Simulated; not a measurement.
# CuI (Marshite, F-43m): phonons up a ladder of methods

Wanted: the same phonon run on CuI (Marshite, F-43m) at several levels of theory.

Method: DFT LDA, scalar-relativistic, plane waves, PAW; PAW set soft_1, in the first sound run; inputs show where later runs differ.

**Measured values to reproduce.**

For CuI, zinc blende (gamma) (solution-grown single crystal, 10 K), “Determination of acoustic phonon anharmonicities via second-order Raman scattering in CuI” (2023, arxiv:2305.18931) gives, by first-order Raman scattering: Raman mode (TO at Gamma) 133.3 cm⁻¹ [the paper's Table II gives 132.2 cm-1 for the same TO mode at 9 K].

The database entry behind the starting cell differs from later determinations by our own check (about 0.15 % long (mineral sample)), so it need not match the best structure at ambient conditions.

## (1) The structure

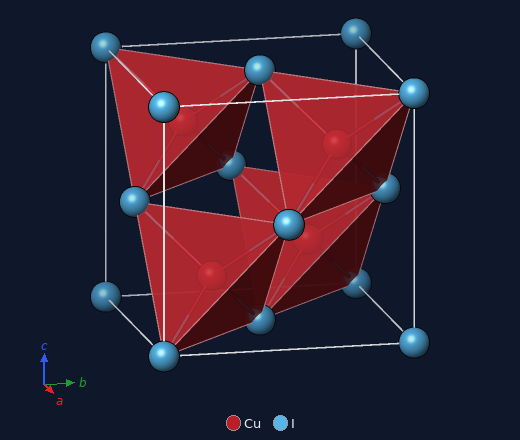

The starting structure, seen slightly off an axis (copper red, iodine blue). This picture shows the conventional cell, with its axes. Bonds to atoms that aren't drawn are left out. Some periodic images of atoms are drawn too.

Coordinates:

```cif
data_structure
_symmetry_space_group_name_H-M 'F-43m'
_symmetry_Int_Tables_number 216
_cell_length_a 6.0630
_cell_length_b 6.0630
_cell_length_c 6.0630
_cell_angle_alpha 90.000
_cell_angle_beta 90.000
_cell_angle_gamma 90.000
_cell_volume 222.88
loop_
_atom_site_label
_atom_site_type_symbol
_atom_site_symmetry_multiplicity
_atom_site_Wyckoff_symbol
_atom_site_fract_x
_atom_site_fract_y
_atom_site_fract_z
_atom_site_occupancy
Cu1 Cu 4 d 0.25000 0.25000 0.75000 1
I1 I 4 a 0.00000 0.00000 0.00000 1
```

## (2) Relaxation

The cell and atoms are relaxed, since residual forces and stress would shift the frequencies.

input.yaml

```yaml
crystal:
  lattice:
    - [0.0, 3.0315, 3.0315]
    - [3.0315, 0.0, 3.0315]
    - [3.0315, 3.0315, 0.0]
  atoms:
    - { symbol: Cu, position: [0.25, 0.25, 0.25] }
    - { symbol: I, position: [0.0, 0.0, 0.0] }
kpoints:
  mp_grid: { grid: [8, 8, 8] }
hamiltonian:
  xc: lda
  pseudopotentials: { kind: paw, paw: { folder: soft_1 }, xc_functional: pbe }
scf:
  occupations: { method: gaussian, width: 0.02 }
output:
  forces: true
  stress: true
  eigenvalues: true
relax:
  adjacent_minimum: "off"
  f_tol: 0.005
  max_steps: 80
  cell: { stress_tol: 0.05 }
```

Run with:

```sh
> dft run input.yaml --threads 8 --pin off --max-ram 16384MiB --backend cpu --events-out ev --progress --plain --runs-dir out
```

Numbers of over 12 decimals in the logs are rounded to 6 here.

What it wrote:

```text
Engine: dft, x86_64-unknown-linux-gnu
Pseudopotentials: kind: paw
Pseudopotential: Cu, paw, valence charge 19, recommended cutoff 420 eV (normal), soft_1/Cu.paw
Pseudopotential: I, paw, valence charge 17, recommended cutoff 420 eV (normal), soft_1/I.paw
Functional definition: SPW92
  exchange = slater_x
  correlation = pw_c
Crystal: 2 atoms, lattice volume = 55.719 Å³
Basis set: ecut = 420 eV, 1067 PW (Γ)
Bands: 22, of which v1, the nominal top of the filled ones, is band 18 counted from 1 (17 counted from 0)
Symmetry: 24 space group operations
Space group: F-43m (ITA 216), of the structure as read, at distance tolerance 3.8e-5 Å
k-points: 29 of 512 (time reversal used)
Non-local potential: Cu, projectors of the file, l = 0: 3, l = 1: 2, l = 2: 3, l = 3: 1
Non-local potential: I, projectors of the file, l = 0: 2, l = 1: 2, l = 2: 2, l = 3: 1
PAW form: soft (Blöchl's): semilocal exchange-correlation on the pseudo side does not see the compensation charge
PAW frozen core: Cu, regenerated for the run's functional, and the local potential with it (the file was generated under x = pbe(κ = 0.804, μ = 0.219515), c = pbe(β = 0.066725))
PAW frozen core: I, regenerated for the run's functional, and the local potential with it (the file was generated under x = pbe(κ = 0.804, μ = 0.219515), c = pbe(β = 0.066725))
PAW one-centre angular grid: Cu, 590 points (default); XC on 64 Gauss nodes
PAW one-centre angular grid: I, 590 points (default); XC on 64 Gauss nodes
Initial density: superposition of atomic densities (chi_scale 0.1, normalization cell, long waves kept (reshape's long-wave potential 0.00 eV rms))
Initial wavefunctions: pseudopotential atomic-orbital guess
Functional: x = slater, c = lda
SCF iter   1: F=—  HF=-13912.806090 eV  |F-HF|=—  |Δ(HF+E_count)|=         —  Δρ=7.93e-2  dr2=3.72e0  ethr=3.10e-3  ⟨swp⟩=6.6  Hψ=3174  notcnv=0
preconditioner: auto → none  [insulator: Δε(μ)=1.225 eV  Ē_g=10.009 eV  σ=0.020 eV  W_gap=1.00  n_scr=14 (ndim 8)  ℏωp=21.1 eV  f_vac=0.150  D(μ)=0.00/eV (n_scr^D=0)  ε∞_Penn≈5.4]
SCF iter   2: F=—  HF=-13912.985065 eV  |F-HF|=—  |Δ(HF+E_count)|=   1.79e-1  Δρ=1.52e-1  dr2=7.90e0  ethr=3.10e-3  ⟨swp⟩=4.3  Hψ=1830  notcnv=0  recentre
SCF iter   3: F=—  HF=-13911.902678 eV  |F-HF|=—  |Δ(HF+E_count)|=    1.08e0  Δρ=3.27e-2  dr2=5.69e-1  ethr=3.10e-3  ⟨swp⟩=3.0  Hψ=1623  notcnv=0
SCF iter   4: F=—  HF=-13911.780937 eV  |F-HF|=—  |Δ(HF+E_count)|=   1.22e-1  Δρ=7.46e-3  dr2=1.22e-2  ethr=1.58e-3  ⟨swp⟩=2.9  Hψ=1187  notcnv=0
SCF iter   5: F=—  HF=-13911.806231 eV  |F-HF|=—  |Δ(HF+E_count)|=   2.53e-2  Δρ=7.75e-3  dr2=2.35e-2  ethr=3.38e-5  ⟨swp⟩=3.0  Hψ=1290  notcnv=0
SCF iter   6: F=—  HF=-13911.802701 eV  |F-HF|=—  |Δ(HF+E_count)|=   3.53e-3  Δρ=6.47e-4  dr2=1.02e-4  ethr=3.38e-5  ⟨swp⟩=2.9  Hψ=952  notcnv=0
SCF iter   7: F=—  HF=-13911.802709 eV  |F-HF|=—  |Δ(HF+E_count)|=   7.66e-6  Δρ=1.26e-4  dr2=6.25e-6  ethr=2.83e-7  ⟨swp⟩=2.8  Hψ=1148  notcnv=0
SCF iter   8: F=—  HF=-13911.802705 eV  |F-HF|=—  |Δ(HF+E_count)|=   3.54e-6  Δρ=6.16e-5  dr2=1.36e-6  ethr=1.74e-8  ⟨swp⟩=2.0  Hψ=891  notcnv=0
SCF iter   9: F=-13911.802705 eV  HF=-13911.802705 eV  |F-HF|=2.04e-9  |Δ(HF+E_count)|=   2.65e-7  Δρ=2.80e-6  dr2=2.83e-9  ethr=2.78e-10  ⟨swp⟩=5.0  Hψ=3266  notcnv=0
SCF 1 converged in 9 iterations: F = -13911.802705 eV  dr2 = 2.83e-9
  greatest PAW one-centre occupation: 1.001 electrons in one spin orbital (limit 2), on the Cu atom at site 0 (counted from 0), in its partial waves of l = 0
relax step   1: F+E_penalty+E_count = -13911.80270504 eV  Δ(F+E_penalty+E_count) = +0.000e0 eV  max|allowed force component| = 1.156e-16 eV/Å  Δτ_max = 0.0000 Å  P = -4.436 GPa  Ω = 55.719 Å³  (9 SCF iters, dr2 threshold 1.00e-7 eV, accepted)
Crystal: 2 atoms, lattice volume = 50.086 Å³
Basis set: ecut = 420 eV, 941 PW (Γ)
Initial density: handed on by an earlier stage of this run
Initial wavefunctions: those handed on with the density
iter 1 solved again at ethr=4.73e-5 eV; its pass at ethr=3.10e-3 eV (dr2=1.70e-2 eV) is discarded
SCF iter   1: F=—  HF=-13911.892123 eV  |F-HF|=—  |Δ(HF+E_count)|=         —  Δρ=7.88e-3  dr2=1.81e-2  ethr=4.73e-5  ⟨swp⟩=2.9  Hψ=4230  notcnv=0
preconditioner: auto → none  [insulator: Δε(μ)=1.179 eV  Ē_g=9.457 eV  σ=0.020 eV  W_gap=1.00  n_scr=14 (ndim 8)  ℏωp=22.3 eV  f_vac=0.130  D(μ)=0.00/eV (n_scr^D=0)  ε∞_Penn≈6.5]
SCF iter   2: F=—  HF=-13911.891551 eV  |F-HF|=—  |Δ(HF+E_count)|=   5.72e-4  Δρ=7.03e-3  dr2=1.71e-2  ethr=4.73e-5  ⟨swp⟩=2.5  Hψ=1267  notcnv=0
SCF iter   3: F=—  HF=-13911.887722 eV  |F-HF|=—  |Δ(HF+E_count)|=   3.83e-3  Δρ=3.21e-3  dr2=2.84e-3  ethr=4.73e-5  ⟨swp⟩=2.0  Hψ=1022  notcnv=0
SCF iter   4: F=—  HF=-13911.887192 eV  |F-HF|=—  |Δ(HF+E_count)|=   5.30e-4  Δρ=7.32e-4  dr2=1.60e-4  ethr=7.88e-6  ⟨swp⟩=2.0  Hψ=902  notcnv=0
SCF iter   5: F=—  HF=-13911.887176 eV  |F-HF|=—  |Δ(HF+E_count)|=   1.56e-5  Δρ=9.21e-5  dr2=2.40e-6  ethr=4.44e-7  ⟨swp⟩=2.0  Hψ=803  notcnv=0
SCF iter   6: F=—  HF=-13911.887179 eV  |F-HF|=—  |Δ(HF+E_count)|=   2.59e-6  Δρ=3.37e-5  dr2=2.69e-7  ethr=6.65e-9  ⟨swp⟩=2.0  Hψ=899  notcnv=0
SCF iter   7: F=-13911.887179 eV  HF=-13911.887179 eV  |F-HF|=5.26e-9  |Δ(HF+E_count)|=   6.36e-8  Δρ=2.62e-6  dr2=1.61e-9  ethr=5.56e-10  ⟨swp⟩=6.4  Hψ=2783  notcnv=0
SCF 2 converged in 7 iterations: F = -13911.887179 eV  dr2 = 1.61e-9
  greatest PAW one-centre occupation: 1.000 electrons in one spin orbital (limit 2), on the Cu atom at site 0 (counted from 0), in its partial waves of l = 0
relax step   2: F+E_penalty+E_count = -13911.88717873 eV  Δ(F+E_penalty+E_count) = -8.447e-2 eV  max|allowed force component| = 3.065e-17 eV/Å  Δτ_max = 0.0000 Å  P = +0.293 GPa  Ω = 50.086 Å³  energy of the carried Pulay correction = +1.997e-3 eV  (7 SCF iters, dr2 threshold 2.00e-7 eV, accepted)
Crystal: 2 atoms, lattice volume = 50.402 Å³
Basis set: ecut = 420 eV, 965 PW (Γ)
iter 1 solved again at ethr=1.54e-7 eV; its pass at ethr=3.10e-3 eV (dr2=5.56e-5 eV) is discarded
SCF iter   1: F=—  HF=-13911.887301 eV  |F-HF|=—  |Δ(HF+E_count)|=         —  Δρ=5.33e-4  dr2=8.14e-5  ethr=1.54e-7  ⟨swp⟩=3.6  Hψ=4058  notcnv=0
preconditioner: auto → none  [insulator: Δε(μ)=1.227 eV  Ē_g=9.456 eV  σ=0.020 eV  W_gap=1.00  n_scr=14 (ndim 8)  ℏωp=22.2 eV  f_vac=0.143  D(μ)=0.00/eV (n_scr^D=0)  ε∞_Penn≈6.5]
SCF iter   2: F=—  HF=-13911.887305 eV  |F-HF|=—  |Δ(HF+E_count)|=   3.97e-6  Δρ=5.42e-4  dr2=9.81e-5  ethr=1.54e-7  ⟨swp⟩=2.0  Hψ=1160  notcnv=0
SCF iter   3: F=—  HF=-13911.887282 eV  |F-HF|=—  |Δ(HF+E_count)|=   2.24e-5  Δρ=1.75e-4  dr2=9.03e-6  ethr=1.54e-7  ⟨swp⟩=2.0  Hψ=1131  notcnv=0
SCF iter   4: F=—  HF=-13911.887281 eV  |F-HF|=—  |Δ(HF+E_count)|=   1.75e-6  Δρ=2.83e-5  dr2=2.82e-7  ethr=2.51e-8  ⟨swp⟩=2.0  Hψ=782  notcnv=0
SCF iter   5: F=-13911.887281 eV  HF=-13911.887281 eV  |F-HF|=9.54e-9  |Δ(HF+E_count)|=   1.79e-8  Δρ=7.29e-6  dr2=1.07e-8  ethr=5.56e-10  ⟨swp⟩=6.0  Hψ=2586  notcnv=0
SCF 3 converged in 5 iterations: F = -13911.887281 eV  dr2 = 1.07e-8
relax step   3: F+E_penalty+E_count = -13911.88728068 eV  Δ(F+E_penalty+E_count) = -1.019e-4 eV  max|allowed force component| = 2.833e-17 eV/Å  Δτ_max = 0.0000 Å  P = -0.068 GPa  Ω = 50.402 Å³  energy of the carried Pulay correction = +1.879e-3 eV  (5 SCF iters, dr2 threshold 2.00e-7 eV, accepted)
[...]
relax step   4: F+E_penalty+E_count = -13911.88731580 eV  Δ(F+E_penalty+E_count) = -3.512e-5 eV  max|allowed force component| = 3.643e-17 eV/Å  Δτ_max = 0.0000 Å  P = -0.001 GPa  Ω = 50.342 Å³  energy of the carried Pulay correction = +1.901e-3 eV  (5 SCF iters, dr2 threshold 1.16e-8 eV, accepted)
Initial wavefunctions: pseudopotential atomic-orbital guess (no wavefunctions were taken with the density)
iter 1 solved again at ethr=9.62e-7 eV; its pass at ethr=3.10e-3 eV (dr2=3.46e-4 eV) is discarded
SCF iter   1: F=—  HF=-13911.885418 eV  |F-HF|=—  |Δ(HF+E_count)|=         —  Δρ=1.26e-4  dr2=1.80e-6  ethr=9.62e-7  ⟨swp⟩=3.3  Hψ=5161  notcnv=0
preconditioner: auto → none  [insulator: Δε(μ)=1.226 eV  Ē_g=9.461 eV  σ=0.020 eV  W_gap=1.00  n_scr=14 (ndim 8)  ℏωp=22.2 eV  f_vac=0.140  D(μ)=0.00/eV (n_scr^D=0)  ε∞_Penn≈6.5]
SCF iter   2: F=—  HF=-13911.885428 eV  |F-HF|=—  |Δ(HF+E_count)|=   9.99e-6  Δρ=3.39e-4  dr2=3.28e-5  ethr=5.01e-9  ⟨swp⟩=3.0  Hψ=1286  notcnv=0
SCF iter   3: F=—  HF=-13911.885439 eV  |F-HF|=—  |Δ(HF+E_count)|=   1.13e-5  Δρ=4.22e-4  dr2=5.64e-5  ethr=5.01e-9  ⟨swp⟩=3.0  Hψ=1316  notcnv=0
SCF iter   4: F=—  HF=-13911.885425 eV  |F-HF|=—  |Δ(HF+E_count)|=   1.45e-5  Δρ=1.15e-5  dr2=2.73e-8  ethr=5.01e-9  ⟨swp⟩=3.0  Hψ=1293  notcnv=0
SCF iter   5: F=—  HF=-13911.885425 eV  |F-HF|=—  |Δ(HF+E_count)|=   1.51e-9  Δρ=2.43e-6  dr2=1.40e-9  ethr=7.59e-11  ⟨swp⟩=2.0  Hψ=827  notcnv=0
SCF iter   6: F=-13911.885425 eV  HF=-13911.885425 eV  |F-HF|=7.28e-12  |Δ(HF+E_count)|=  2.18e-11  Δρ=2.00e-7  dr2=9.54e-12  ethr=1.00e-12  ⟨swp⟩=6.1  Hψ=3918  notcnv=0
SCF 5 converged in 6 iterations: F = -13911.885425 eV  dr2 = 9.54e-12
relax step   5: F+E_penalty+E_count = -13911.88542451 eV  Δ(F+E_penalty+E_count) = +1.891e-3 eV  max|allowed force component| = 4.106e-17 eV/Å  Δτ_max = 0.0000 Å  P = -0.006 GPa  Ω = 50.342 Å³  stress off target by 6.43e-3 GPa  SCF on the basis re-selected at this cell (its energy is not comparable with the rows above)  (6 SCF iters)
basis re-selected at this cell: Δ(F+E_penalty+E_count) = +1.891e-3 eV, ΔP = -0.006 GPa vs the last step (what re-selecting the basis moved, of the pressure what is left beyond the Pulay correction that the steps carried, after the strain that the cell walked since its last selection, with what the two solves' SCF thresholds leave and, on support functions, any second-order correction that the steps lacked; it is no m [...]
SCF converged after 6 iterations
Free energy (F): -13911.885425 eV
Harris-Foulkes:  -13911.885425 eV  (|F-HF|=7.28e-12)
Internal energy: -13911.885425 eV  (E = F + TS)
E sigma→0 (E₀):  -13911.885425 eV
Fermi energy:    9.921126 eV
--- Per-component energies (eV) ---
  E_band       = -834.956573
  E_kinetic    = 423.598325
  E_local      = -8022.068246  (includes V_loc(G=0)·N_el)
  E_nonlocal   = 1025.958862
  E_hartree    = 3512.727104
  E_xc         = -175.425500
  E_vxc        = -199.396283  (∫ρ·V_xc dr)
  E_paw        = -6380.860193  (= ΣΔE_a)
  E_vpaw       = -1088.501972  (= ΣTr[D̂ρ^β])
  E_aug_tail   = -0.001525  (compensation charges beyond the density's cutoff)
  E_ewald      = -4297.045103
  E_core_change = 1.230851  (= ΣΔE_core)
  E_smearing   = -0.000000  (= −TS)
  E_closure    = -0.000000  (closes the sum)
  Σ components = -13911.885425   (vs F -13911.885425, Δ=0.00e0)
--- Forces (eV/Å), atoms counted from 1 ---
  atom   1  Cu    -0.00000000    -0.00000000    -0.00000000
  atom   2  I      0.00000000    -0.00000000    -0.00000000
  max |Σ_I F_I| component: 8.44e-17 eV/Å
--- Stress (GPa, compression-positive) ---
       -0.006430      -0.000000       0.000000
       -0.000000      -0.006430       0.000000
        0.000000      -0.000000      -0.006430
  P = ⅓ Tr σ = -0.0064 GPa (-0.064 kbar)
--- Band table (eV; the first three rows and the last of 29) ---
  k-point 0: bands = [... 14 lower, 6.9419, 9.3084, 9.3084, 9.3084, 10.5335, 14.0729, 14.0729, 14.0729]
  k-point 1: bands = [... 14 lower, 6.9339, 8.5217, 9.1581, 9.1581, 11.2828, 14.0212, 14.3247, 14.3247]
  k-point 2: bands = [... 14 lower, 6.9292, 7.6744, 8.8338, 8.8338, 11.6219, 14.6978, 14.6978, 14.9272]
  k-point 28: bands = [... 14 lower, 6.8705, 7.0400, 7.2519, 7.6632, 13.8909, 14.1475, 15.3615, 15.5671]
--- Relaxed structure (4 steps of the walk, 4 accepted, 1 SCFs on fresh bases) ---
  F+E_penalty+E_count = -13911.88542451 eV   max|allowed force component| = 4.106e-17 eV/Å   (the final SCF, on the basis selected at the relaxed cell)
  cell:  # Å, volume = 50.3424 Å³
    - [0, 2.930677, 2.930677]
    - [2.930677, 0, 2.930677]
    - [2.930677, 2.930677, 0]
  atoms:
    - { symbol: Cu, position: [0.25, 0.25, 0.25] }
    - { symbol: I, position: [0, 0, 0] }
```

Wall time 2.7 s (8 threads of AMD EPYC 7B13 (Zen 3), shared host); peak memory 0.49 GiB; 16 s of CPU time.

Relaxation path:

```tsv
step	energy less that of the first step (eV)	largest force component (eV/Å)	pressure (GPa)	volume (Å³)
1	0.0000	0.0000	-4.44	55.72
2	-0.0845	0.0000	0.29	50.09
3	-0.0846	0.0000	-0.07	50.40
4	-0.0846	0.0000	0.00	50.34
5*	-0.0827	0.0000	-0.01	50.34
```

Relaxation steps marked * repeat the geometry before them on a plane-wave basis chosen anew for their cell, so energy and pressure can jump there.

Forces are held to the 24 operations that the run works with; a distortion that breaks them can't arise in this run.

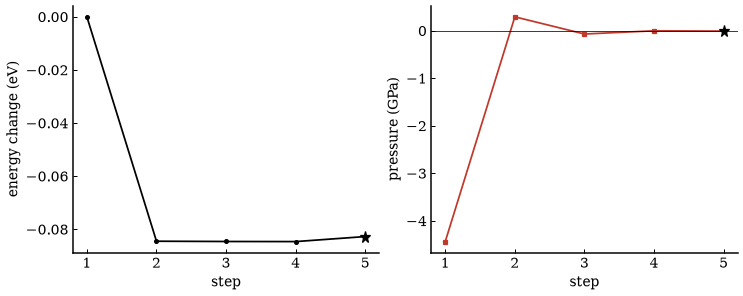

Energy and pressure along the relaxation. Stars mark steps on a basis chosen anew.

```tsv
conventional cell, symmetrised	before	after	change
a (Å)	6.063	5.861	-3.3 %
b (Å)	6.063	5.861	-3.3 %
c (Å)	6.063	5.861	-3.3 %
volume (Å³/atom)	27.86	25.17	-9.6 %
```

The relaxed structure:

```cif
data_structure
_symmetry_space_group_name_H-M 'P 1'
_symmetry_Int_Tables_number 1
_cell_length_a 4.1446
_cell_length_b 4.1446
_cell_length_c 4.1446
_cell_angle_alpha 60.000
_cell_angle_beta 60.000
_cell_angle_gamma 60.000
_cell_volume 50.34
loop_
_atom_site_label
_atom_site_type_symbol
_atom_site_fract_x
_atom_site_fract_y
_atom_site_fract_z
_atom_site_occupancy
Cu1 Cu 0.25000 0.25000 0.25000 1
I2 I 0.00000 0.00000 0.00000 1
```

Numbers from this step:

```
pressure           : -0.006430 GPa
gap on the k-mesh  : 1.225 eV
volume per atom    : 25.17 Å³
direct gap on mesh : 1.225 eV
```

In this step the volume went from 27.86 to 25.17 Å³/atom.

## (3) Bringing the structure to rest

The relaxation is repeated from its end on the same settings, as a check that it has come to rest.

Edit input.yaml of step 2 so:

```diff
@@ -2,5 +2,5 @@
   lattice:
-    - [0.0, 3.0315, 3.0315]
-    - [3.0315, 0.0, 3.0315]
-    - [3.0315, 3.0315, 0.0]
+    - [0.0, 2.9306765916, 2.9306765916]
+    - [2.9306765916, 0.0, 2.9306765916]
+    - [2.9306765916, 2.9306765916, 0.0]
   atoms:
```

What it wrote:

```text
[...]
Crystal: 2 atoms, lattice volume = 50.342 Å³
Basis set: ecut = 420 eV, 941 PW (Γ)
Bands: 22, of which v1, the nominal top of the filled ones, is band 18 counted from 1 (17 counted from 0)
Symmetry: 24 space group operations
[...]
k-points: 29 of 512 (time reversal used)
[...]
k-point 28: bands = [... 14 lower, 6.8704, 7.0400, 7.2519, 7.6632, 13.8909, 14.1475, 15.3615, 15.5671]
--- Relaxed structure (1 steps of the walk, 1 accepted, 1 SCFs on fresh bases) ---
[...]
cell:  # Å, volume = 50.3424 Å³
    - [0.0, 2.9306765916, 2.9306765916]
    - [2.9306765916, 0.0, 2.9306765916]
    - [2.9306765916, 2.9306765916, 0.0]
  atoms:
    - { symbol: Cu, position: [0.25, 0.25, 0.25] }
    - { symbol: I, position: [0.0, 0.0, 0.0] }
[key lines of the parts left out:]
SCF converged after 5 iterations
Free energy (F): -13911.885425 eV
Fermi energy:    9.921126 eV
P = ⅓ Tr σ = -0.0064 GPa (-0.064 kbar)
```

Elapsed: 1.2 s, on 8 threads; peak memory 0.5 GiB.

Little changed from the start: no atom moved by 0.005 Å and no cell edge by 0.1 %.

Numbers from this step:

| Item | Value |
| --- | --- |
| pressure | -0.006423 GPa |

In this step the volume went from 25.17 to 25.17 Å³/atom.

## (4) Tight relaxation, k-mesh 8×8×8

Phonons need a cell at rest on their own settings, so the relaxation is repeated with tight tolerances on forces and stress, using the mesh and the filling of the phonon run that follows.

input.yaml, the sections that differ from step 3:

```yaml
scf:
  occupations: { method: fixed }
output:
  forces: true
  stress: true
  eigenvalues: true
  write_density: true
  write_potential: true
  elf: true
  volumetric_format: npy
relax:
  adjacent_minimum: "off"
  f_tol: 0.001
  max_steps: 60
  cell: { stress_tol: 0.01 }
# crystal, kpoints, hamiltonian: as in step 3
```

What it wrote:

```text
[...]
Crystal: 2 atoms, lattice volume = 50.342 Å³
Basis set: ecut = 420 eV, 941 PW (Γ)
Bands: 22, of which v1, the nominal top of the filled ones, is band 18 counted from 1 (17 counted from 0)
Symmetry: 24 space group operations
[...]
k-points: 29 of 512 (time reversal used)
[...]
k-point 28: bands = [... 14 lower, 6.8705, 7.0400, 7.2519, 7.6632, 13.8909, 14.1475, 15.3615, 15.5671]
--- Relaxed structure (1 steps of the walk, 1 accepted, 1 SCFs on fresh bases) ---
[...]
cell:  # Å, volume = 50.3424 Å³
    - [0.0, 2.9306765916, 2.9306765916]
    - [2.9306765916, 0.0, 2.9306765916]
    - [2.9306765916, 2.9306765916, 0.0]
  atoms:
    - { symbol: Cu, position: [0.25, 0.25, 0.25] }
    - { symbol: I, position: [0.0, 0.0, 0.0] }
[key lines of the parts left out:]
SCF converged after 7 iterations
Free energy (F): -13911.885425 eV
Fermi energy:    9.308436 eV
P = ⅓ Tr σ = -0.0064 GPa (-0.064 kbar)
```

Elapsed: 1.3 s, on 8 threads; peak memory 0.5 GiB.

Little changed from the start: no atom moved by 0.005 Å and no cell edge by 0.1 %.

Numbers from this step:

* pressure: -0.006429 GPa

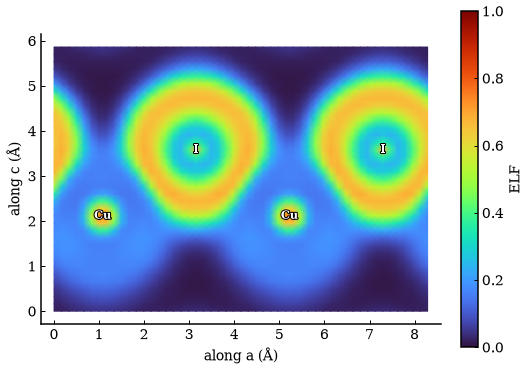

ELF in the ac plane of a cell with a along [110], b along [-110] and c along [001] of the cube at fractional y = 0.000, with atoms of Cu and I within 0.2 Å of it. It is the smooth field of the valence electrons, not physical close to the nuclei. The map starts off the cell's origin, so that atoms lie inside it.

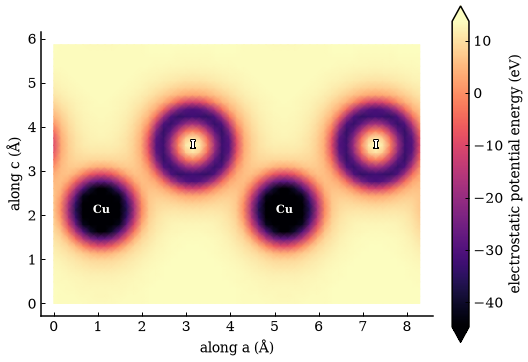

Electrostatic potential energy in the ac plane of a cell with a along [110], b along [-110] and c along [001] of the cube at fractional y = 0.000, with atoms of Cu and I within 0.2 Å of it. With pseudopotentials it is smooth inside the atoms' cores, unlike the true potential. The map starts off the cell's origin, so that atoms lie inside it.

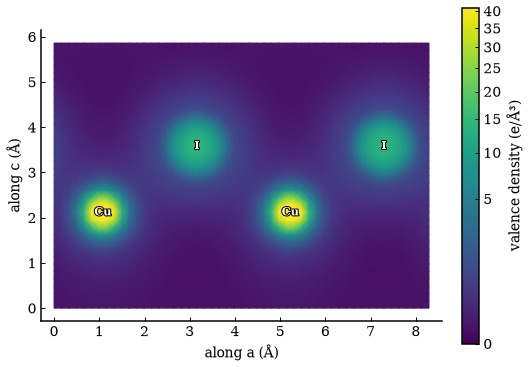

Valence density in the ac plane of a cell with a along [110], b along [-110] and c along [001] of the cube at fractional y = 0.000, with atoms of Cu and I within 0.2 Å of it. It is the smooth field of the valence electrons, not physical close to the nuclei. The map starts off the cell's origin, so that atoms lie inside it. The colour scale is stretched toward low values.

The forces vanish by symmetry and the pressure is -0.006 GPa, within the tolerances set. The cell now holds 25.17 Å³/atom.

[end of part 1 of 3]

[Logs are printed without paths, hosts, clocks, repeated set-up lines and the standing remarks that a program may print on its own settings, such as how far it seeks lower states.]

[Hosts, paths, dates, database ids (printed as entryN), source tags and the programs' standing remarks are cut or masked in the printed files.]
